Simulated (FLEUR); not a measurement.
# Magnetic state of CrPdO2 from several starts, part 3 of 3

Wanted: the moments of CrPdO2 and the energy of each order that was tried.

FLEUR MaX-R8.1; PBEsol with U = 3.5 eV on Cr d; all-electron FLAPW, Dirac cores, scalar-relativistic bands.

So far, largest spin moment in the muffin-tin sphere (μB): step 2 (run 1 (ferro +)) 2.87; step 3 (order 2, typed as antiferro q=(0,1/2,1/2) +-) 2.82.

### 4. Start 3: antiferro q=(0,0,1/2) +-

Another pattern of signs weighs the neighbour shells otherwise.

The cell is doubled to 8 atoms to hold this order. The mesh is halved along the doubled vector, so that both cells sample the same points. The k list default-1 (kpts.xml, not shown) is a Γ-centred 8×8×4 mesh.

The input, inp.xml:

```
<?xml version="1.0" encoding="UTF-8" standalone="no"?>
<fleurInput fleurInputVersion="0.39">
   <comment>
      CrPdO2
   </comment>
   <calculationSetup>
      <cutoffs Kmax="4.4" Gmax="13.2" GmaxXC="13.2" numbands="0"/>
      <scfLoop itmax="130" minDistance="0.0001" maxIterBroyd="15" imix="Anderson" alpha="0.05" precondParam="0.0" spinf="2.0" sdNocoIR="T"/>
      <coreElectrons ctail="T" frcor="F" kcrel="0" coretail_lmax="0"/>
      <xcFunctional name="PBEs" relativisticCorrections="F"/>
      <magnetism jspins="2"/>
      <soc l_soc="F" theta="0.0" phi="0.0" spav="F"/>
      <expertModes spex="0" secvar="F"/>
      <geometryOptimization l_f="F" forcealpha="1.0" forcemix="BFGS" epsdisp="0.00001" epsforce="0.00001"/>
      <ldaU l_linMix="F" mixParam="0.05" spinf="1.0"/>
   </calculationSetup>
   <cell>
      <bzIntegration valenceElectrons="84.0" mode="hist" fermiSmearingEnergy="0.00293995">
         <kPointListSelection listName="default-1"/>
         <xi:include xmlns:xi="http://www.w3.org/2001/XInclude" href="kpts.xml"> </xi:include>
      </bzIntegration>
      <xi:include xmlns:xi="http://www.w3.org/2001/XInclude" href="sym.xml"> </xi:include>
      <bulkLattice scale="1.0">
         <bravaisMatrix>
            <row-1>    2.7817832282837265     1.6060632955794427    11.3750129740966681</row-1>
            <row-2>   -2.7817832282837265     1.6060632955794427    11.3750129740966681</row-2>
            <row-3>    0.0000000000000000    -6.4242531826957165    22.7500259481933362</row-3>
         </bravaisMatrix>
      </bulkLattice>
   </cell>
   <atomSpecies>
      <species name="Chromium (3.000" element="Cr" atomicNumber="24">
         <mtSphere radius="2.32" gridPoints="767" logIncrement="0.016"/>
         <atomicCutoffs lmax="8" lnonsphr="6"/>
         <electronConfig flipSpins="F">
            <coreConfig>(1s1/2) (2s1/2) (2p1/2) (2p3/2)</coreConfig>
            <valenceConfig>(3s1/2) (3p1/2) (3p3/2) (4s1/2) (3d3/2) (3d5/2)</valenceConfig>
            <stateOccupation state="(4s1/2)" spinUp="0.5" spinDown="0.5"/>
            <stateOccupation state="(3d3/2)" spinUp="1.0" spinDown="1.0"/>
            <stateOccupation state="(3d5/2)" spinUp="3.0" spinDown="0.0"/>
         </electronConfig>
         <energyParameters s="4" p="4" d="3" f="4"/>
         <ldaU l="2" U="3.5" J="0.0" l_amf="F"/>
         <lo type="SCLO" l="0" n="3" eDeriv="0"/>
         <lo type="SCLO" l="1" n="3" eDeriv="0"/>
      </species>
      <species name="Chromium (-3.000" element="Cr" atomicNumber="24">
         <mtSphere radius="2.32" gridPoints="767" logIncrement="0.016"/>
         <atomicCutoffs lmax="8" lnonsphr="6"/>
         <electronConfig flipSpins="F">
            <coreConfig>(1s1/2) (2s1/2) (2p1/2) (2p3/2)</coreConfig>
            <valenceConfig>(3s1/2) (3p1/2) (3p3/2) (4s1/2) (3d3/2) (3d5/2)</valenceConfig>
            <stateOccupation state="(4s1/2)" spinUp="0.5" spinDown="0.5"/>
            <stateOccupation state="(3d3/2)" spinUp="1.0" spinDown="1.0"/>
            <stateOccupation state="(3d5/2)" spinUp="0.0" spinDown="3.0"/>
         </electronConfig>
         <energyParameters s="4" p="4" d="3" f="4"/>
         <ldaU l="2" U="3.5" J="0.0" l_amf="F"/>
         <lo type="SCLO" l="0" n="3" eDeriv="0"/>
         <lo type="SCLO" l="1" n="3" eDeriv="0"/>
      </species>
      <species name="Palladium (Pd)" element="Pd" atomicNumber="46">
         <mtSphere radius="2.39" gridPoints="791" logIncrement="0.016"/>
         <atomicCutoffs lmax="8" lnonsphr="6"/>
         <electronConfig flipSpins="F">
            <coreConfig>(1s1/2) (2s1/2) (2p1/2) (2p3/2) (3s1/2) (3p1/2) (3p3/2) (4s1/2) (3d3/2) (3d5/2)</coreConfig>
            <valenceConfig>(4p1/2) (4p3/2) (5s1/2) (4d3/2) (4d5/2)</valenceConfig>
            <stateOccupation state="(5s1/2)" spinUp="0.500000" spinDown="0.500000"/>
            <stateOccupation state="(4d3/2)" spinUp="1.800000" spinDown="1.800000"/>
            <stateOccupation state="(4d5/2)" spinUp="2.700000" spinDown="2.700000"/>
         </electronConfig>
         <energyParameters s="5" p="5" d="4" f="4"/>
         <lo type="SCLO" l="1" n="4" eDeriv="0"/>
      </species>
      <species name="Oxygen (O)" element="O" atomicNumber="8">
         <mtSphere radius="1.31" gridPoints="433" logIncrement="0.024"/>
         <atomicCutoffs lmax="6" lnonsphr="4"/>
         <electronConfig flipSpins="F">
            <coreConfig>(1s1/2)</coreConfig>
            <valenceConfig>(2s1/2) (2p1/2) (2p3/2)</valenceConfig>
            <stateOccupation state="(2p1/2)" spinUp="0.666667" spinDown="0.666667"/>
            <stateOccupation state="(2p3/2)" spinUp="1.333333" spinDown="1.333333"/>
         </electronConfig>
         <energyParameters s="2" p="2" d="3" f="4"/>
      </species>
   </atomSpecies>
   <atomGroups>
      <atomGroup species="Chromium (3.000">
         <relPos label="                   1">1.000/2.000 1.000/2.000 .0000000000</relPos>
         <force calculate="T" relaxXYZ="TTT"/>
      </atomGroup>
      <atomGroup species="Chromium (-3.000">
         <relPos label="                   2">1.000/2.000 1.000/2.000 1.000/2.000</relPos>
         <force calculate="T" relaxXYZ="TTT"/>
      </atomGroup>
      <atomGroup species="Palladium (Pd)">
         <relPos label="                   3">.0000000000 .0000000000 -1.000/4.000</relPos>
         <relPos label="                   4">.0000000000 .0000000000 1.000/4.000</relPos>
         <force calculate="T" relaxXYZ="TTT"/>
      </atomGroup>
      <atomGroup species="Oxygen (O)">
         <relPos label="                   5">-.1113259100 -.1113259100 .1943370450</relPos>
         <relPos label="                   7">.1113259100 .1113259100 -.1943370450</relPos>
         <force calculate="T" relaxXYZ="TTT"/>
      </atomGroup>
      <atomGroup species="Oxygen (O)">
         <relPos label="                   6">-.1113259100 -.1113259100 -.3056629550</relPos>
         <relPos label="                   8">.1113259100 .1113259100 .3056629550</relPos>
         <force calculate="T" relaxXYZ="TTT"/>
      </atomGroup>
   </atomGroups>
   <output dos="F" band="F" slice="F">
      <bandDOS minEnergy="-.5*Htr" maxEnergy="0.5*Htr" sigma="0.015" storeEVData="T"/>
      <plotting iplot="0" polar="F">
         <plot TwoD="T" vec1="  1.0  0.0  0.0" vec2="  0.0  1.0  0.0" vec3="  0.0  0.0  1.0" zero="  0.0  0.0  0.0" file="plot"/>
      </plotting>
      <moessbauerParams electricFieldGradient="F" isomerShift="F" coreHyperfine="F" valenceHyperfine="F"/>
   </output>
</fleurInput>
```

The input, crystal.txt:

```
CrPdO2
&input film=F cartesian=F /
1.47205629010  0.84989209530  6.01939763970
-1.47205629010  0.84989209530  6.01939763970
0.00000000000  -3.39956838140  12.03879527940
1.8897261246
1.0 1.0 1.0

8
24 0.50000000000  0.50000000000  0.25000000000 : 3.000
24 0.50000000000  0.50000000000  0.75000000000 : -3.000
46 0.00000000000  0.00000000000  0.00000000000
46 0.00000000000  0.00000000000  0.50000000000
8 0.88867409000  0.88867409000  0.44433704500
8 0.88867409000  0.88867409000  0.94433704500
8 0.11132591000  0.11132591000  0.05566295500
8 0.11132591000  0.11132591000  0.55566295500

&kpt div1=8 div2=8 div3=4 gamma=T /
```

The run is started by

```
$ OMP_NUM_THREADS=1 inpgen -f crystal.txt > inpgen.log  # inp.xml is then edited as shown
$ OMP_NUM_THREADS=1 mpirun -n 4 fleur_MPI > fleur.log
```

Log:

```text
[banner, memory and clock lines left out]
Welcome to FLEUR        (www.flapw.de)
      MaX-Release 8.1          (www.max-centre.eu)

 ========== k-point set info ==========
 Selected k-point list: default-1
 k-point list type: mesh
 0 x 0 x 0
 Number of k points: 80

 [... set-up left out ...]
 no density matrix found ... skipping LDA+U
 Reset of history
 Iteration:     1   Distance:      41.58456077 me/bohr^3
 Iteration:     2   Distance:      33.37723752 me/bohr^3
 Iteration:     3   Distance:      28.54276793 me/bohr^3
 Iteration:     4   Distance:      26.51811339 me/bohr^3
[...]
[... left out ...]
            <freeEnergy value="-12488.8455356120"/>
            <extrapolationTo0K value="-12488.8445901752"/>
         </totalEnergy>
         [... left out ...]
         <ldaUDensityMatrixConvergence>
            <distance spin="1" distance="0.000006"/>
            <distance spin="2" distance="0.000006"/>
         </ldaUDensityMatrixConvergence>
         <densityConvergence units="me/bohr^3">
            <chargeDensity spin="1" distance="0.0000403572"/>
            <chargeDensity spin="2" distance="0.0000403572"/>
            <overallChargeDensity distance="0.0000737660"/>
            <spinDensity distance="0.0000327624"/>
         </densityConvergence>
      </iteration>
```

Wall time 7.3 min (4 MPI ranks of Intel Xeon Platinum 8488C (Sapphire Rapids), shared host); peak memory 0.67 GiB; 29 min of CPU time.

Spin moment in the muffin-tin sphere by atom:

```
atom  spin moment in the muffin-tin sphere (μB)
 Cr1                                       2.82
 Cr2                                      -2.82
 Pd3                                       0.00
 Pd4                                       0.00
  O5                                      -0.01
  O6                                       0.01
  O7                                      -0.01
  O8                                       0.01
```

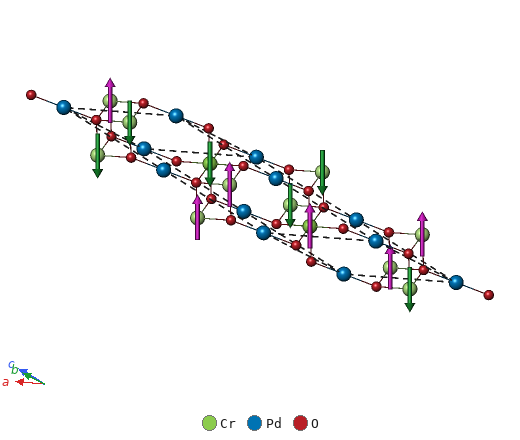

Spin moment in the muffin-tin sphere as arrows, the longest 2.82 μB. Up and down stand for the sign. Arrows give size and sign along the axis of quantisation, drawn up and down the page. The two directions have two colours. Some periodic images of atoms are drawn too.

This step gave:

```yaml
free_energy: -339838.7996 eV
program_s_band_gap_on_this_mesh_in_a_metal_only_a_level_spacing: 0 eV
magnetization: 0 μB
final_state: antiferromagnetic
```

It lies 7.58 meV a seeded atom under the first start, and its largest moment is 2.82 μB against 2.87 μB.

### 5. Energies of the orders

Free energies are divided by the number of seeded atoms, so that cells of unlike size compare. Wavevectors q in the names are fractions of the primitive cell's reciprocal vectors.

Orders:

```
                     start        final state  typed order kept  energy over the lowest (meV a seeded atom)  largest sphere moment (μB)  net moment (μB a primitive cell)  mesh matched  CPU time (s)
                   ferro +      ferromagnetic               yes                                       7.581                        2.87                             2.928           yes         300.2
antiferro q=(0,1/2,1/2) +-  antiferromagnetic               yes                                       2.297                       2.824                                 0           yes          3776
  antiferro q=(0,0,1/2) +-  antiferromagnetic               yes                                           0                        2.82                                 0           yes          1740
```

### 6. Summary of results

| Quantity | Value |
| --- | --- |
| lowest state found | antiferromagnetic (typed antiferro q=(0,0,1/2) +-) |
| largest site spin moment | 2.82 μB |
| next finished state | antiferromagnetic, 2.30 meV a seeded atom higher |

What this shows: The lowest state found is antiferromagnetic, reached from the start antiferro q=(0,0,1/2) +-, with moments up to 2.82 μB. The two lowest states lie so close that the mesh, the functional or spin–orbit coupling could swap them. Only 3 starts were tried; other patterns of signs, canted and longer-period orders were not. Computed site moments are spin alone, inside the muffin-tin sphere; measured ones also hold the orbital part and what lies outside the sphere, and fluctuations can lower them.

Calculation against experiment:

| quantity | measured | PBEsol with U = 3.5 eV on Cr d |
| --- | --- | --- |
| moment (Cr) (μB) | 2.2 | 2.82 (+28.2 %) |

Measured values from arxiv:1403.2804 (2014).

Verdict: The moment is off by +28.2 %. No cell relaxation is part of this session.

[Logs and program files are shortened in this print: banners, set-up blocks, solver, clock and traceback lines can be left out without a mark of their own.]

[Logs are printed without paths, hosts, clocks, repeated set-up lines and the standing remarks that a program may print on its own settings, such as how far it seeks lower states.]

[Hosts, paths, dates, database ids (printed as entryN), source tags and the programs' standing remarks are cut or masked in the printed files.]

[Where a cell is said to come from a database of computed structures, the database is the Materials Project.]
